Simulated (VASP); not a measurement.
# A vacancy on the Co site in a supercell of CoSn, part 3 of 6

Wanted: what a vacancy on the Co site costs in CoSn and how the lattice relaxes round it. The start is a computed cell from the Materials Project.

VASP 6.6.1, plane waves and PAW; the level of theory is named at each step.

So far. Step 2 (Relaxing the host crystal): The run ended after 3 ionic steps, 0.027 eV below its first step, once forces and stress met EDIFFG = -0.02. Step 3 (The supercell without the defect): The host is treated as a metal, as its relaxation found a gap under 0.3 eV or none, and only the neutral defect is run.

## Step 4: Reference Co

This step: PBE, spin-polarised from a ferromagnetic start; plane waves and PAW (Co) (VASP 6.6.1).

System of this step: Co. It takes space group P6_3/mmc (No. 194, hexagonal). The conventional cell has a = 2.510 Å, b = 2.510 Å, c = 4.071 Å, α = 90.00°, β = 90.00°, γ = 120.00°. Nearest to Co lie 12 Co at 2.50 to 2.51 Å.

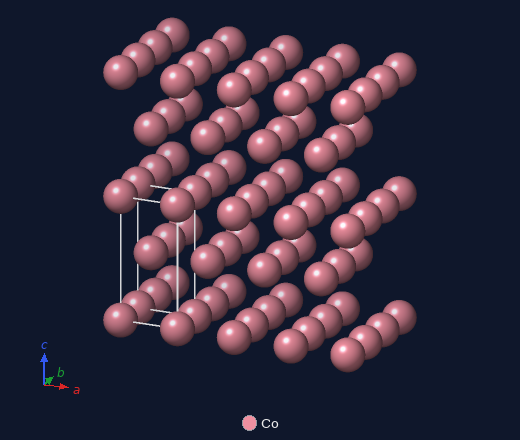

The cell of this step (cobalt pink). 4×3×2 cells are drawn. Some periodic images of atoms are drawn too.

The reference for Co is its crystal, relaxed at the cutoff of the large cell.

INCAR reads:

```
SYSTEM = Co
PREC = Normal
ENCUT = 300
EDIFF = 1E-05
NELM = 120
ISMEAR = 1
SIGMA = 0.1
LREAL = Auto
ALGO = Fast
GGA = PE
NBANDS = 18
ISPIN = 2
MAGMOM = 1.7 1.7
LASPH = .TRUE.
LMAXMIX = 4
LORBIT = 11
LWAVE = .FALSE.
LCHARG = .FALSE.
KPAR = 4
IBRION = 2
NSW = 25
ISIF = 3
EDIFFG = -0.02
POTIM = 0.4
```

POSCAR reads:

```
Co
1.0
    2.5100000000      0.0000000000      0.0000000000
   -1.2550000000      2.1737237635      0.0000000000
    0.0000000000      0.0000000000      4.0712200000
Co
2
Direct
    0.0000000000      0.0000000000      0.0000000000
    0.3333333333      0.6666666667      0.5000000000
```

KPOINTS reads:

```
Automatic mesh
0
Gamma
12 12 7
0 0 0
```

The projector-augmented-wave data sets are Co (PBE family, release 64).

The run is started by

```bash
$ mpirun -np 4 vasp_std
```

The program printed:

```text
[banner, memory and clock lines left out]
running    4 mpi-ranks, on    1 nodes
 distrk:  each k-point on    1 cores,    4 groups
 distr:  one band on    1 cores,    1 groups

 POSCAR found type information on POSCAR Co
 POSCAR found :  1 types and       2 ions
|                                                                             |
|               ----> ADVICE to this user running VASP <----                  |
|                                                                             |
|     You have a (more or less) 'small supercell' and for smaller cells       |
|     it is recommended to use the reciprocal-space projection scheme!        |
|     The real-space optimization is not efficient for small cells and it     |
|     is also less accurate ...                                               |
|     Therefore, set LREAL=.FALSE. in the INCAR file.                         |
|                                                                             |

 LDA part: xc-table for (Slater+PW92), standard interpolation
 POSCAR, INCAR and KPOINTS ok, starting setup
 FFT: planning ... GRIDC
 FFT: planning ... GRID_SOFT
 FFT: planning ... GRID
 WAVECAR not read
 entering main loop
       N       E                     dE             d eps       ncg     rms          rms(c)
DAV:   1     0.583815289047E+02    0.58382E+02   -0.53465E+03  5920   0.823E+02
DAV:   2    -0.140256523883E+02   -0.72407E+02   -0.65603E+02  5508   0.182E+02
DAV:   3    -0.161470608490E+02   -0.21214E+01   -0.20715E+01  6196   0.394E+01
DAV:   4    -0.161801696146E+02   -0.33109E-01   -0.33093E-01  6974   0.416E+00
DAV:   5    -0.161808771248E+02   -0.70751E-03   -0.70748E-03  6188   0.535E-01    0.143E+01
RMM:   6    -0.145278248787E+02    0.16531E+01   -0.90996E+00  5472   0.338E+01    0.768E+00
RMM:   7    -0.141131802534E+02    0.41464E+00   -0.11581E+00  5472   0.130E+01    0.402E+00
RMM:   8    -0.140885283162E+02    0.24652E-01   -0.30408E-02  5489   0.121E+00    0.183E+00
RMM:   9    -0.140753851911E+02    0.13143E-01   -0.80839E-03  5699   0.548E-01    0.554E-01
RMM:  10    -0.140757544994E+02   -0.36931E-03   -0.14389E-03  5625   0.326E-01    0.263E-01
RMM:  11    -0.140758317092E+02   -0.77210E-04   -0.48306E-04  5646   0.172E-01    0.378E-02
RMM:  12    -0.140758386319E+02   -0.69227E-05   -0.17599E-04  5799   0.817E-02    0.308E-02
RMM:  13    -0.140758416244E+02   -0.29925E-05   -0.22852E-05  4125   0.398E-02
   1 F= -.14075842E+02 E0= -.14075639E+02  d E =-.140758E+02  mag=     3.2877
 curvature:   0.00 expect dE= 0.000E+00 dE for cont linesearch  0.000E+00
 trial: gam= 0.00000 g(F)=  0.357E-46 g(S)=  0.458E-01 ort = 0.000E+00 (trialstep = 0.100E+01)
 search vector abs. value=  0.458E-01
 bond charge predicted
       N       E                     dE             d eps       ncg     rms          rms(c)
DAV:   1    -0.146609225546E+02   -0.58508E+00   -0.49822E+00  5788   0.373E+01    0.621E+00
RMM:   2    -0.141841427874E+02    0.47678E+00   -0.15192E+00  5472   0.143E+01    0.402E+00
RMM:   3    -0.140932225859E+02    0.90920E-01   -0.18765E-01  5473   0.514E+00    0.175E+00
RMM:   4    -0.140838778329E+02    0.93448E-02   -0.58189E-03  5577   0.655E-01    0.572E-01
RMM:   5    -0.140774020415E+02    0.64758E-02   -0.21089E-03  5719   0.336E-01    0.129E-01
RMM:   6    -0.140773213402E+02    0.80701E-04   -0.48712E-04  5672   0.231E-01    0.555E-02
RMM:   7    -0.140773425949E+02   -0.21255E-04   -0.19952E-04  5880   0.736E-02    0.261E-02
RMM:   8    -0.140773425537E+02    0.41219E-07   -0.11859E-05  3929   0.248E-02
   2 F= -.14077343E+02 E0= -.14077414E+02  d E =-.150093E-02  mag=     3.1960
[... from here on, the cycles between the ionic steps are left out ...]
   3 F= -.14086400E+02 E0= -.14086419E+02  d E =-.105579E-01  mag=     3.2374
   4 F= -.14086374E+02 E0= -.14086386E+02  d E =-.105325E-01  mag=     3.2386
   5 F= -.14086642E+02 E0= -.14086656E+02  d E =-.268162E-03  mag=     3.2377
   6 F= -.14086649E+02 E0= -.14086669E+02  d E =-.274624E-03  mag=     3.2370
   7 F= -.14086662E+02 E0= -.14086686E+02  d E =-.288060E-03  mag=     3.2372
   8 F= -.14086666E+02 E0= -.14086688E+02  d E =-.292199E-03  mag=     3.2375
   9 F= -.14086669E+02 E0= -.14086691E+02  d E =-.295179E-03  mag=     3.2374
 curvature:  -0.63 expect dE=-0.824E-04 dE for cont linesearch -0.667E-05
 ZBRENT: bisectioning
 opt :   1.4004  next Energy=   -14.086685 (dE=-0.311E-03)
 bond charge predicted
       N       E                     dE             d eps       ncg     rms          rms(c)
DAV:   1    -0.140866839383E+02   -0.13066E-04   -0.47539E-04  5930   0.160E-01    0.251E-02
RMM:   2    -0.140866729594E+02    0.10979E-04   -0.49282E-06  2981   0.207E-02    0.130E-02
RMM:   3    -0.140866703066E+02    0.26528E-05   -0.34127E-06  2949   0.165E-02
  10 F= -.14086670E+02 E0= -.14086691E+02  d E =-.296219E-03  mag=     3.2373
 curvature:  -1.53 expect dE=-0.263E-06 dE for cont linesearch -0.753E-07
 trial: gam=-0.01427 g(F)=  0.414E-46 g(S)=  0.171E-06 ort = 0.452E-05 (trialstep = 0.999E+00)
 search vector abs. value=  0.127E-06
 reached required accuracy - stopping structural energy minimisation
```

Wall time 19 s (4 MPI ranks of AMD EPYC 9R45, shared host); peak memory 0.43 GiB.

OUTCAR, selected parts (step 4):

```text
  LATTYP: Found a hexagonal cell.
 ALAT       =     2.5100000000
 C/A-ratio  =     1.6220000000

 Subroutine GETGRP returns: Found 24 space group operations
 (whereof 12 operations were pure point group operations)

The static configuration has the point symmetry D_3h.
 The point group associated with its full space group is D_6h.

 Found     76 irreducible k-points:

   k-points           NKPTS =     76   k-points in BZ     NKDIM =     76   number of bands    NBANDS=     18

   dimension x,y,z NGX =    12 NGY =   12 NGZ =   18
   dimension x,y,z NGXF=    24 NGYF=   24 NGZF=   36

   ENCUT  =  300.0 eV  22.05 Ry    4.70 a.u.   3.54  3.54  5.75*2*pi/ulx,y,z

   NELECT =      18.0000    total number of electrons

 E-fermi :  10.2748

 spin component 1
 k-point     1 :       0.0000    0.0000    0.0000
  band No.  band energies     occupation
    ...
      8       8.3380      1.00000
      9       8.3380      1.00000
     10       9.4577      1.00000
     11       9.4577      1.00000
     12      10.2584      0.63693
     13      16.7151      0.00000
     14      32.2193      0.00000
     15      34.7660      0.00000
     16      34.7660      0.00000
     17      35.3689      0.00000
    ...

 k-point     2 :       0.0833   -0.0000    0.0000
  band No.  band energies     occupation
    ...
      7       8.1040      1.00000
      8       8.1915      1.00000
      9       8.2671      1.00000
     10       8.7061      1.00000
     11       9.4882      1.00000
     12      11.3228     -0.00000
     13      16.7587      0.00000
     14      30.3660      0.00000
     15      32.6519      0.00000
     16      32.7088      0.00000
    ...

 k-point     3 :       0.1667   -0.0000    0.0000
  band No.  band energies     occupation
    ...
      7       8.1189      1.00000
      8       8.1859      1.00000
      9       8.3179      1.00000
     10       8.3832      1.00000
     11       9.5535      1.00000
     12      12.9111      0.00000
     13      16.9073      0.00000
     14      26.5423      0.00000
     15      30.2573      0.00000
     16      31.7813      0.00000
    ...

 k-point     4 :       0.2500   -0.0000    0.0000
  band No.  band energies     occupation
    ...
      7       8.1202      1.00000
      8       8.5802      1.00000
      9       8.6110      1.00000
     10       8.7839      1.00000
     11       9.6158      1.00000
     12      14.7085      0.00000
     13      17.1931      0.00000
     14      22.8366      0.00000
     15      28.1801      0.00000
     16      30.3640      0.00000
    ...

  Total       -0.0007669     -0.0007669     -0.0027766      0.0000000      0.0000000      0.0000000
  in kB       -0.0567259     -0.0567259     -0.2053730      0.0000000      0.0000000      0.0000000
  external PRESSURE =      -0.1062749 kB  Pullay stress =       0.0000000 kB

  energy-cutoff  :      300.00
  volume of cell :       21.66
      direct lattice vectors                 reciprocal lattice vectors
     2.495305594 -0.000000000  0.000000000     0.400752518  0.231374574  0.000000000
    -1.247652797  2.160998034  0.000000000     0.000000000  0.462749148  0.000000000
    -0.000000000 -0.000000000  4.017056916    -0.000000000 -0.000000000  0.248938469

 POSITION                                       TOTAL-FORCE (eV/Angst)
 -----------------------------------------------------------------------------------
      0.00000      0.00000      0.00000        -0.000000      0.000000      0.000000
     -0.00000      1.44067      2.00853         0.000000     -0.000000     -0.000000
 -----------------------------------------------------------------------------------
    total drift:                               -0.000000      0.000000     -0.000000

  FREE ENERGIE OF THE ION-ELECTRON SYSTEM (eV)
  ---------------------------------------------------
  free  energy   TOTEN  =       -14.0866703066 eV

  energy  without entropy=      -14.0867335887  energy(sigma->0) =      -14.08669140

 total charge
# of ion       s       p       d       tot
------------------------------------------
    1        0.490   0.523   7.251   8.265
    2        0.490   0.523   7.251   8.265
--------------------------------------------------
tot          0.980   1.047  14.503  16.529

 magnetization (x)
# of ion       s       p       d       tot
------------------------------------------
    1       -0.015  -0.054   1.708   1.639
    2       -0.015  -0.054   1.708   1.639
--------------------------------------------------
tot         -0.029  -0.108   3.415   3.278

[... 1 part as in an earlier step ...]

[... 11 further parts left out ...]
```

CONTCAR:

```
Co
   1.00000000000000
     2.4953055938345643   -0.0000000000000000    0.0000000000000000
    -1.2476527969172821    2.1609980344671880    0.0000000000000000
    -0.0000000000000000   -0.0000000000000000    4.0170569158132583
  Co
     2
Direct
     0.0000000000000000    0.0000000000000000    0.0000000000000000
     0.3333333332999970    0.6666666667000030    0.5000000000000000
```

The magnetic state follows from one typed start and may not be the lowest.

Relaxation path:

```csv
step,energy less that of the first step (eV),largest force (eV/Å),pressure (GPa),volume (Å³)
1,0.0000,0.0000,-6.35,22.21
2,-0.0015,0.0000,5.80,21.10
3,-0.0106,0.0000,0.27,21.65
4,-0.0105,0.0000,-0.29,21.66
5,-0.0108,0.0000,-0.31,21.66
6,-0.0108,0.0000,-0.29,21.66
7,-0.0108,0.0000,-0.53,21.66
8,-0.0108,0.0000,-0.29,21.66
9,-0.0108,0.0000,-0.34,21.66
10,-0.0108,0.0000,-0.01,21.66
```

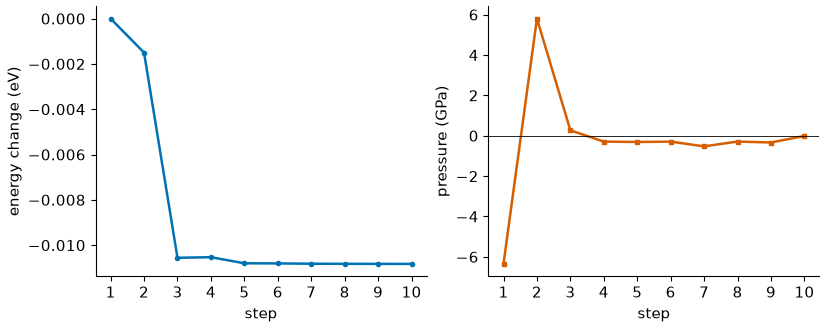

Energy and pressure along the relaxation.

```csv
"conventional cell, symmetrised",before,after,change
a (Å),2.510,2.495,-0.6 %
b (Å),2.510,2.495,-0.6 %
c (Å),4.071,4.017,-1.3 %
volume (Å³/atom),11.11,10.83,-2.5 %
```

Final coordinates:

```xyz
2
Lattice="2.4953 0.0000 0.0000 -1.2477 2.1610 0.0000 0.0000 0.0000 4.0171" Properties=species:S:1:pos:R:3 pbc="T T T"
Co    0.0000    0.0000    0.0000
Co    0.0000    1.4407    2.0085
```

This step gave:

```
electronic cycles                                 : 52
electrons                                         : 18
free energy (TOTEN)                               : -14.09 eV
Fermi energy                                      : 10.27 eV
moment of the cell, from the last line of the log : 3.24 μB
```

Spin moment in the PAW sphere by atom:

```csv
atom,spin moment in the PAW sphere (μB)
Co1,1.64
Co2,1.64
```

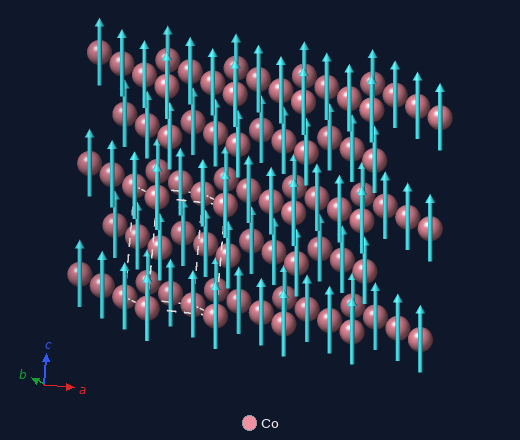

Spin moment in the PAW sphere as arrows, the longest 1.64 μB. Up and down stand for the sign. Arrows give size and sign along the axis of quantisation, drawn up and down the page. 4×3×2 cells are drawn. Some periodic images of atoms are drawn too.

The run ended after 10 ionic steps, 0.011 eV below its first step, once forces and stress met EDIFFG = -0.02.

Energy at zero smearing: -14.08669 eV.

(Continued in part 4 of 6.)

[Lines on the potential files, build, host, timing and source positions are cut from VASP's logs without a mark.]

[Logs are printed without paths, hosts, clocks, repeated set-up lines and the standing remarks that a program may print on its own settings, such as how far it seeks lower states.]

[Hosts, paths, dates, database ids (printed as entryN), source tags and the programs' standing remarks are cut or masked in the printed files.]

[Runs that stopped without an error message from VASP are left out.]

[In band tables of VASP the shares of atoms and orbitals are scaled to a sum of 1 inside the atoms' spheres.]
